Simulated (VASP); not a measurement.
# CdF2: structure and properties in VASP, part 5 of 6

What structure does CdF2 take at this level, and what are its properties? The cell is invented: it takes the structure of COD entry 9009027, PbF2 (space group 225 there), with some of its atoms replaced by other elements, volume scaled by an estimate. It may not be a known or stable phase.

VASP 6.6.1; PBEsol; plane waves and PAW (Cd, F); invented cell.

So far, gap on the k-mesh (eV): step 2 (rough relaxation of the start cell) 2.97; step 3 (relaxing cell and atoms (PBEsol)) 2.91; step 4 (single point with fields (PBEsol)) 2.91; step 6 (total and projected DOS (PBEsol)) 2.90. The relaxed cell has a = 5.397 Å (conventional setting).

**7. Vibrations at Γ (PBEsol) (continued)**

Infrared lines, with heights relative to the strongest:

```tsv
position (cm⁻¹)	lines merged	squared mode dipole, relative
222	3	100
300	3	0.0
```

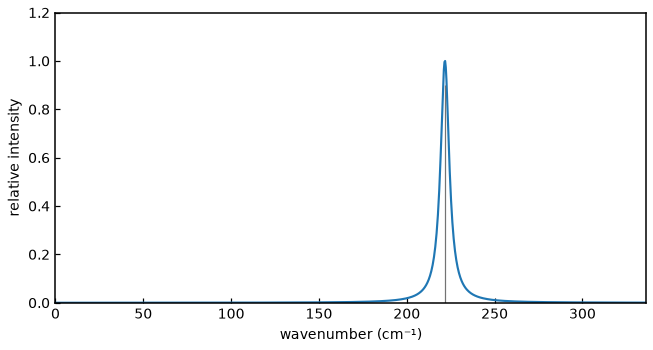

The infrared spectrum, broadened with Lorentzians of width 6 cm⁻¹; bars mark the lines.

Transverse limit, no LO-TO splitting. The modes at Γ (shares of kinetic energy by element, %):

```tsv
mode	frequency (cm⁻¹)	symmetry	IR	Cd %	F %
1	-1.1	acoustic	5.2e-6	74	26
2	-1.1	acoustic	5.2e-6	74	26
3	-1.1	acoustic	5.2e-6	74	26
4	221.7	T1u	0.21	26	74
5	221.7	T1u	0.21	26	74
6	221.7	T1u	0.21	26	74
7	300.3	T2g	0	0	100
8	300.3	T2g	0	0	100
9	300.3	T2g	0	0	100
```

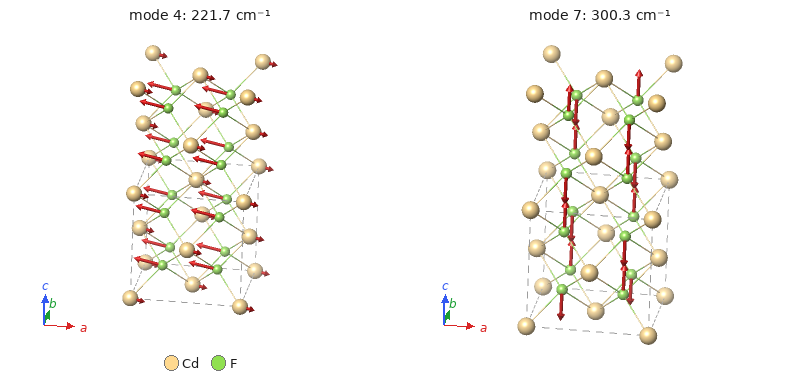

Displacement patterns of modes 4 and 7 at Γ; arrows are exaggerated. 1×1×2 conventional cells are drawn. Some periodic images of atoms are drawn too.

The Born charges sum to zero; the printed set may have that rule imposed, so this is no test. Born charges and mode vectors give each infrared mode its dipole; summed over the modes, dipole squared over frequency squared adds 5.29 to the electronic 2.86, for a mean static constant of 8.15. With one infrared mode the Lyddane-Sachs-Teller relation, LO/TO = (ε0/ε∞)^½, puts the longitudinal line at 374 cm⁻¹. By the characters of their eigenvectors the optical modes sort into (cm⁻¹) Raman active: T2g 300; infrared active: T1u 222. With a centre of inversion no mode is active in both.

**8. NMR shifts (PBEsol)**

LCHIMAG gives the shielding of each nucleus by linear response to a magnetic field, which needs a gap and tight orbitals.

Contents of INCAR:

```
SYSTEM = CdF2
PREC = Accurate
ENCUT = 520
EDIFF = 1E-08
NELM = 100
ISMEAR = 0
SIGMA = 0.05
LREAL = .FALSE.
ALGO = Normal
GGA = PS
NBANDS = 19
LORBIT = 11
LWAVE = .FALSE.
LCHARG = .FALSE.
LCHIMAG = .TRUE.
DQ = 0.001
ICHIBARE = 1
LNMR_SYM_RED = .TRUE.
LASPH = .TRUE.
```

Contents of POSCAR:

```
CdF2
1.0
    0.0000000000      2.6987359264      2.6987359264
    2.6987359264      0.0000000000      2.6987359264
    2.6987359264      2.6987359264      0.0000000000
Cd F
1 2
Direct
    0.0000000000      0.0000000000      0.0000000000
    0.2500000000      0.2500000000      0.2500000000
    0.7500000000      0.7500000000      0.7500000000
```

Contents of KPOINTS:

```
Automatic mesh
0
Gamma
7 7 7
0 0 0
```

Potentials, in the order of the species: Cd and F (PBE family, release 64).

Command:

```sh
mpirun -np 1 vasp_std
```

Output:

```text
[... set-up lines as in an earlier step ...]
 entering main loop
       N       E                     dE             d eps       ncg     rms          rms(c)
DAV:   1     0.194137046475E+03    0.19414E+03   -0.15695E+04   800   0.139E+03
DAV:   2    -0.450327974003E+01   -0.19864E+03   -0.19125E+03   819   0.353E+02
DAV:   3    -0.129916330469E+02   -0.84884E+01   -0.84634E+01   850   0.797E+01
DAV:   4    -0.130299098826E+02   -0.38277E-01   -0.38275E-01   811   0.556E+00
DAV:   5    -0.130300440290E+02   -0.13415E-03   -0.13415E-03   841   0.301E-01    0.940E+00
DAV:   6    -0.115862386563E+02    0.14438E+01   -0.35382E+00   968   0.371E+01    0.718E+00
DAV:   7    -0.116147256286E+02   -0.28487E-01   -0.74667E-01   784   0.800E+00    0.422E+00
DAV:   8    -0.116033673040E+02    0.11358E-01   -0.15555E-01   763   0.372E+00    0.723E-01
DAV:   9    -0.115931432536E+02    0.10224E-01   -0.36237E-02   900   0.236E+00    0.102E-01
DAV:  10    -0.115936546200E+02   -0.51137E-03   -0.35802E-03   796   0.607E-01    0.104E-01
DAV:  11    -0.115937582360E+02   -0.10362E-03   -0.13226E-04   817   0.133E-01    0.479E-02
DAV:  12    -0.115937837844E+02   -0.25548E-04   -0.10494E-04   781   0.884E-02    0.184E-02
DAV:  13    -0.115937873940E+02   -0.36096E-05   -0.10045E-05   805   0.326E-02    0.651E-03
DAV:  14    -0.115937874362E+02   -0.42247E-07   -0.36440E-07   829   0.721E-03    0.219E-03
DAV:  15    -0.115937874268E+02    0.94310E-08   -0.15192E-07   829   0.333E-03    0.100E-03
DAV:  16    -0.115937874411E+02   -0.14284E-07   -0.39885E-09   651   0.831E-04    0.196E-04
DAV:  17    -0.115937874437E+02   -0.25821E-08   -0.30256E-10   434   0.262E-04
   1 F= -.11593787E+02 E0= -.11593787E+02  d E =-.145413E-12
DAV:   1    -0.184094289989E+03   -0.18409E+03    0.00000E+00     0   0.000E+00
DAV:   2    -0.184094289989E+03    0.00000E+00    0.00000E+00     0   0.000E+00
BDIR= 1  IDIR= 2  IQ= -1
DAV:   1    -0.368183437146E+03   -0.36818E+03   -0.33661E-02   805   0.126E+00
DAV:   2    -0.368183517928E+03   -0.80782E-04   -0.80782E-04   784   0.212E-01
DAV:   3    -0.368183518046E+03   -0.11730E-06   -0.11726E-06   850   0.959E-03
DAV:   4    -0.368183518046E+03   -0.23272E-09   -0.36236E-09   617   0.494E-04
       N       E                     dE             d eps       ncg     rms
RMM:   1    -0.954658973079E+02   -0.95466E+02   -0.92853E+01  1225   0.607E+01
RMM:   2    -0.973094431226E+02   -0.18435E+01   -0.53971E+00  1428   0.880E+00
RMM:   3    -0.974096222271E+02   -0.10018E+00   -0.12383E-01  1442   0.118E+00
RMM:   4    -0.974144376980E+02   -0.48155E-02   -0.12449E-02  1466   0.254E-01
RMM:   5    -0.974147484960E+02   -0.31080E-03   -0.38378E-04  1429   0.488E-02
RMM:   6    -0.974147633678E+02   -0.14872E-04   -0.40137E-05  1316   0.123E-02
RMM:   7    -0.974147650066E+02   -0.16389E-05   -0.22922E-06  1110   0.302E-03
RMM:   8    -0.974147650948E+02   -0.88118E-07   -0.24440E-07   909   0.824E-04
RMM:   9    -0.974147651058E+02   -0.11038E-07   -0.15476E-08   720   0.293E-04
RMM:  10    -0.974147651064E+02   -0.62178E-09   -0.19288E-09   637   0.187E-04
BDIR= 1  IDIR= 2  IQ=  0
DAV:   1    -0.368188543951E+03   -0.36819E+03   -0.76436E-11   416   0.799E-05
DAV:   2    -0.368188543951E+03    0.56275E-11   -0.40200E-12   416   0.180E-05
       N       E                     dE             d eps       ncg     rms
RMM:   1    -0.954824342929E+02   -0.95482E+02   -0.92927E+01  1225   0.607E+01
RMM:   2    -0.973320234418E+02   -0.18496E+01   -0.54203E+00  1428   0.881E+00
RMM:   3    -0.974327354224E+02   -0.10071E+00   -0.12427E-01  1436   0.118E+00
RMM:   4    -0.974375692271E+02   -0.48338E-02   -0.12484E-02  1453   0.255E-01
RMM:   5    -0.974378797228E+02   -0.31050E-03   -0.38180E-04  1411   0.486E-02
RMM:   6    -0.974378945441E+02   -0.14821E-04   -0.39825E-05  1234   0.122E-02
RMM:   7    -0.974378961824E+02   -0.16383E-05   -0.22791E-06  1048   0.299E-03
RMM:   8    -0.974378962702E+02   -0.87759E-07   -0.24212E-07   882   0.814E-04
RMM:   9    -0.974378962813E+02   -0.11107E-07   -0.15334E-08   699   0.284E-04
RMM:  10    -0.974378962819E+02   -0.62309E-09   -0.19427E-09   616   0.178E-04
BDIR= 1  IDIR= 2  IQ=  1
DAV:   1    -0.368193508361E+03   -0.36819E+03   -0.33646E-02   805   0.126E+00
DAV:   2    -0.368193589824E+03   -0.81463E-04   -0.81463E-04   784   0.213E-01
DAV:   3    -0.368193589943E+03   -0.11913E-06   -0.11916E-06   855   0.965E-03
DAV:   4    -0.368193589943E+03   -0.35266E-09   -0.35824E-09   617   0.492E-04
       N       E                     dE             d eps       ncg     rms
RMM:   1    -0.954989141891E+02   -0.95499E+02   -0.92999E+01  1225   0.607E+01
RMM:   2    -0.973544818984E+02   -0.18556E+01   -0.54432E+00  1429   0.882E+00
RMM:   3    -0.974553759129E+02   -0.10089E+00   -0.12140E-01  1439   0.119E+00
RMM:   4    -0.974605412113E+02   -0.51653E-02   -0.14193E-02  1470   0.261E-01
RMM:   5    -0.974608608943E+02   -0.31968E-03   -0.37248E-04  1431   0.484E-02
RMM:   6    -0.974608750325E+02   -0.14138E-04   -0.37771E-05  1323   0.121E-02
RMM:   7    -0.974608766522E+02   -0.16197E-05   -0.22734E-06  1112   0.301E-03
RMM:   8    -0.974608767398E+02   -0.87570E-07   -0.23939E-07   910   0.817E-04
RMM:   9    -0.974608767511E+02   -0.11312E-07   -0.15385E-08   726   0.293E-04
RMM:  10    -0.974608767518E+02   -0.64584E-09   -0.20315E-09   640   0.185E-04
BDIR= 1  IDIR= 3  IQ= -1
DAV:   1    -0.368175878378E+03   -0.36818E+03   -0.32586E-02   793   0.126E+00
DAV:   2    -0.368175962783E+03   -0.84405E-04   -0.84405E-04   787   0.215E-01
DAV:   3    -0.368175962924E+03   -0.14041E-06   -0.14047E-06   826   0.980E-03
DAV:   4    -0.368175962924E+03   -0.47027E-09   -0.51372E-09   595   0.535E-04
       N       E                     dE             d eps       ncg     rms
RMM:   1    -0.965733932029E+02   -0.96573E+02   -0.96149E+01  1267   0.607E+01
RMM:   2    -0.990070891092E+02   -0.24337E+01   -0.74094E+00  1452   0.100E+01
RMM:   3    -0.991358898524E+02   -0.12880E+00   -0.16263E-01  1456   0.149E+00
RMM:   4    -0.991416068078E+02   -0.57170E-02   -0.14252E-02  1495   0.322E-01
RMM:   5    -0.991419725306E+02   -0.36572E-03   -0.52370E-04  1461   0.682E-02
RMM:   6    -0.991419951190E+02   -0.22588E-04   -0.53786E-05  1372   0.173E-02
RMM:   7    -0.991419973869E+02   -0.22680E-05   -0.37357E-06  1247   0.435E-03
RMM:   8    -0.991419975729E+02   -0.18596E-06   -0.42099E-07  1082   0.122E-03
RMM:   9    -0.991419975959E+02   -0.22988E-07   -0.41093E-08   801   0.410E-04
RMM:  10    -0.991419975982E+02   -0.22686E-08   -0.49010E-09   716   0.220E-04
BDIR= 1  IDIR= 3  IQ=  0
DAV:   1    -0.368188543951E+03   -0.36819E+03   -0.76532E-11   416   0.799E-05
[...]
RLQ:   5    -0.541060283145E+01   -0.33706E-04   -0.57197E-05  1186   0.190E-02
RLQ:   6    -0.541060472012E+01   -0.18887E-05   -0.35767E-06  1043   0.442E-03
RLQ:   7    -0.541060487874E+01   -0.15861E-06   -0.32524E-07   871   0.119E-03
RLQ:   8    -0.541060489230E+01   -0.13565E-07   -0.27025E-08   578   0.373E-04
RLQ:   9    -0.541060489348E+01   -0.11773E-08   -0.26272E-09   444   0.195E-04
BDIR= 3  IDIR= 1  IQ= -1
DAV:   1    -0.368190090814E+03   -0.36819E+03   -0.34218E-02   811   0.126E+00
DAV:   2    -0.368190175967E+03   -0.85153E-04   -0.85153E-04   781   0.220E-01
DAV:   3    -0.368190176090E+03   -0.12284E-06   -0.12280E-06   844   0.997E-03
DAV:   4    -0.368190176090E+03   -0.29934E-09   -0.37873E-09   620   0.498E-04
       N       E                     dE             d eps       ncg     rms
RMM:   1    -0.965631446634E+02   -0.96563E+02   -0.96103E+01  1268   0.607E+01
RMM:   2    -0.989852753131E+02   -0.24221E+01   -0.73152E+00  1450   0.100E+01
RMM:   3    -0.991155115365E+02   -0.13024E+00   -0.16201E-01  1459   0.150E+00
RMM:   4    -0.991212238890E+02   -0.57124E-02   -0.14174E-02  1495   0.325E-01
RMM:   5    -0.991216025965E+02   -0.37871E-03   -0.53577E-04  1468   0.695E-02
RMM:   6    -0.991216264187E+02   -0.23822E-04   -0.58927E-05  1365   0.179E-02
RMM:   7    -0.991216286849E+02   -0.22662E-05   -0.36889E-06  1261   0.438E-03
RMM:   8    -0.991216288633E+02   -0.17840E-06   -0.39850E-07  1077   0.120E-03
RMM:   9    -0.991216288853E+02   -0.21998E-07   -0.39043E-08   810   0.406E-04
RMM:  10    -0.991216288875E+02   -0.21622E-08   -0.46650E-09   709   0.219E-04
BDIR= 3  IDIR= 1  IQ=  0
DAV:   1    -0.368188543951E+03   -0.36819E+03   -0.76356E-11   416   0.799E-05
DAV:   2    -0.368188543951E+03    0.78444E-11   -0.32924E-12   416   0.180E-05
       N       E                     dE             d eps       ncg     rms
RMM:   1    -0.965708742054E+02   -0.96571E+02   -0.96126E+01  1267   0.607E+01
RMM:   2    -0.989967294081E+02   -0.24259E+01   -0.73302E+00  1450   0.100E+01
RMM:   3    -0.991273595209E+02   -0.13063E+00   -0.16257E-01  1461   0.150E+00
RMM:   4    -0.991330981072E+02   -0.57386E-02   -0.14252E-02  1487   0.325E-01
RMM:   5    -0.991334788512E+02   -0.38074E-03   -0.53932E-04  1454   0.694E-02
RMM:   6    -0.991335028177E+02   -0.23967E-04   -0.59400E-05  1342   0.178E-02
RMM:   7    -0.991335050942E+02   -0.22765E-05   -0.37113E-06  1212   0.435E-03
RMM:   8    -0.991335052731E+02   -0.17888E-06   -0.40087E-07  1049   0.119E-03
RMM:   9    -0.991335052951E+02   -0.22030E-07   -0.39176E-08   789   0.405E-04
RMM:  10    -0.991335052973E+02   -0.21571E-08   -0.46744E-09   697   0.218E-04
BDIR= 3  IDIR= 1  IQ=  1
DAV:   1    -0.368186947405E+03   -0.36819E+03   -0.34231E-02   811   0.126E+00
DAV:   2    -0.368187032049E+03   -0.84644E-04   -0.84644E-04   778   0.219E-01
DAV:   3    -0.368187032170E+03   -0.12087E-06   -0.12087E-06   858   0.993E-03
DAV:   4    -0.368187032171E+03   -0.38551E-09   -0.36071E-09   631   0.489E-04
       N       E                     dE             d eps       ncg     rms
RMM:   1    -0.965778261974E+02   -0.96578E+02   -0.96148E+01  1267   0.607E+01
RMM:   2    -0.990074465820E+02   -0.24296E+01   -0.73449E+00  1450   0.100E+01
RMM:   3    -0.991384727533E+02   -0.13103E+00   -0.16314E-01  1459   0.150E+00
RMM:   4    -0.991442380925E+02   -0.57653E-02   -0.14331E-02  1490   0.325E-01
RMM:   5    -0.991446212740E+02   -0.38318E-03   -0.54406E-04  1468   0.696E-02
RMM:   6    -0.991446454573E+02   -0.24183E-04   -0.60096E-05  1371   0.179E-02
RMM:   7    -0.991446477504E+02   -0.22931E-05   -0.37467E-06  1253   0.437E-03
RMM:   8    -0.991446479304E+02   -0.18001E-06   -0.40484E-07  1073   0.119E-03
RMM:   9    -0.991446479526E+02   -0.22135E-07   -0.39470E-08   809   0.408E-04
RMM:  10    -0.991446479547E+02   -0.21579E-08   -0.47036E-09   711   0.221E-04
BDIR= 3  IDIR= 2  IQ= -1
DAV:   1    -0.368183437147E+03   -0.36818E+03   -0.33661E-02   805   0.126E+00
DAV:   2    -0.368183517928E+03   -0.80782E-04   -0.80782E-04   784   0.212E-01
DAV:   3    -0.368183518045E+03   -0.11721E-06   -0.11726E-06   850   0.959E-03
DAV:   4    -0.368183518046E+03   -0.41211E-09   -0.36240E-09   617   0.494E-04
       N       E                     dE             d eps       ncg     rms
RMM:   1    -0.977819216521E+02   -0.97782E+02   -0.10209E+02  1240   0.611E+01
RMM:   2    -0.100393612826E+03   -0.26117E+01   -0.78522E+00  1418   0.997E+00
RMM:   3    -0.100546836545E+03   -0.15322E+00   -0.19186E-01  1430   0.152E+00
RMM:   4    -0.100553814883E+03   -0.69783E-02   -0.18096E-02  1469   0.332E-01
RMM:   5    -0.100554219644E+03   -0.40476E-03   -0.46372E-04  1441   0.667E-02
RMM:   6    -0.100554239146E+03   -0.19503E-04   -0.53940E-05  1335   0.167E-02
RMM:   7    -0.100554240970E+03   -0.18234E-05   -0.23985E-06  1201   0.389E-03
RMM:   8    -0.100554241075E+03   -0.10529E-06   -0.27318E-07  1037   0.105E-03
RMM:   9    -0.100554241088E+03   -0.12856E-07   -0.18270E-08   758   0.329E-04
RMM:  10    -0.100554241089E+03   -0.10115E-08   -0.25304E-09   674   0.197E-04
BDIR= 3  IDIR= 2  IQ=  0
DAV:   1    -0.368188543951E+03   -0.36819E+03   -0.76225E-11   416   0.799E-05
DAV:   2    -0.368188543951E+03    0.13586E-10   -0.42434E-12   416   0.180E-05
       N       E                     dE             d eps       ncg     rms
RMM:   1    -0.977636629896E+02   -0.97764E+02   -0.10202E+02  1240   0.611E+01
RMM:   2    -0.100367007116E+03   -0.26033E+01   -0.78236E+00  1419   0.996E+00
RMM:   3    -0.100519280602E+03   -0.15227E+00   -0.19066E-01  1434   0.152E+00
RMM:   4    -0.100526204177E+03   -0.69236E-02   -0.17948E-02  1463   0.331E-01
RMM:   5    -0.100526605771E+03   -0.40159E-03   -0.45990E-04  1432   0.664E-02
RMM:   6    -0.100526625081E+03   -0.19310E-04   -0.53310E-05  1301   0.166E-02
RMM:   7    -0.100526626888E+03   -0.18070E-05   -0.23743E-06  1149   0.387E-03
RMM:   8    -0.100526626992E+03   -0.10448E-06   -0.26986E-07  1010   0.105E-03
RMM:   9    -0.100526627005E+03   -0.12761E-07   -0.18190E-08   741   0.327E-04
RMM:  10    -0.100526627006E+03   -0.10158E-08   -0.25064E-09   656   0.196E-04
BDIR= 3  IDIR= 2  IQ=  1
DAV:   1    -0.368193508361E+03   -0.36819E+03   -0.33646E-02   805   0.126E+00
DAV:   2    -0.368193589824E+03   -0.81463E-04   -0.81463E-04   784   0.213E-01
DAV:   3    -0.368193589943E+03   -0.11911E-06   -0.11916E-06   855   0.965E-03
DAV:   4    -0.368193589943E+03   -0.47800E-09   -0.35826E-09   617   0.492E-04
       N       E                     dE             d eps       ncg     rms
RMM:   1    -0.977448386284E+02   -0.97745E+02   -0.10195E+02  1241   0.611E+01
RMM:   2    -0.100339778483E+03   -0.25949E+01   -0.77938E+00  1420   0.996E+00
RMM:   3    -0.100491074764E+03   -0.15130E+00   -0.18939E-01  1429   0.151E+00
RMM:   4    -0.100497942172E+03   -0.68674E-02   -0.17793E-02  1466   0.330E-01
RMM:   5    -0.100498340759E+03   -0.39859E-03   -0.45669E-04  1442   0.664E-02
RMM:   6    -0.100498359924E+03   -0.19165E-04   -0.52750E-05  1329   0.166E-02
RMM:   7    -0.100498361718E+03   -0.17941E-05   -0.23594E-06  1201   0.388E-03
RMM:   8    -0.100498361822E+03   -0.10403E-06   -0.26672E-07  1039   0.105E-03
RMM:   9    -0.100498361835E+03   -0.12700E-07   -0.18187E-08   761   0.328E-04
RMM:  10    -0.100498361836E+03   -0.10214E-08   -0.24859E-09   672   0.196E-04
       N       E                     dE             d eps       ncg     rms
RLQ:   1    -0.489958731320E+01   -0.48996E+01   -0.12391E+01   990   0.335E+01
RLQ:   2    -0.508925559926E+01   -0.18967E+00   -0.35726E-01  1259   0.204E+00
RLQ:   3    -0.509581614784E+01   -0.65605E-02   -0.89543E-03  1235   0.284E-01
RLQ:   4    -0.509612494066E+01   -0.30879E-03   -0.60444E-04  1216   0.556E-02
RLQ:   5    -0.509615054819E+01   -0.25608E-04   -0.46851E-05  1033   0.135E-02
RLQ:   6    -0.509615210515E+01   -0.15570E-05   -0.32677E-06   818   0.314E-03
RLQ:   7    -0.509615225283E+01   -0.14768E-06   -0.23347E-07   663   0.849E-04
RLQ:   8    -0.509615226302E+01   -0.10188E-07   -0.23205E-08   506   0.299E-04
RLQ:   9    -0.509615226397E+01   -0.94736E-09   -0.15987E-09   433   0.174E-04
```

It took 8.4 min on 1 MPI rank of AMD EPYC 7R43, shared host; peak memory 0.19 GiB.

(Part 5 of 6 ends here.)

[Lines on the potential files, build, host, timing and source positions are cut from VASP's logs without a mark.]

[Logs are printed without paths, hosts, clocks, repeated set-up lines and the standing remarks that a program may print on its own settings, such as how far it seeks lower states.]

[Hosts, paths, dates, database ids (printed as entryN), source tags and the programs' standing remarks are cut or masked in the printed files.]

[A measured line is paired with the nearest computed mode of its activity, which favours agreement.]

[In band tables of VASP the shares of atoms and orbitals are scaled to a sum of 1 inside the atoms' spheres.]
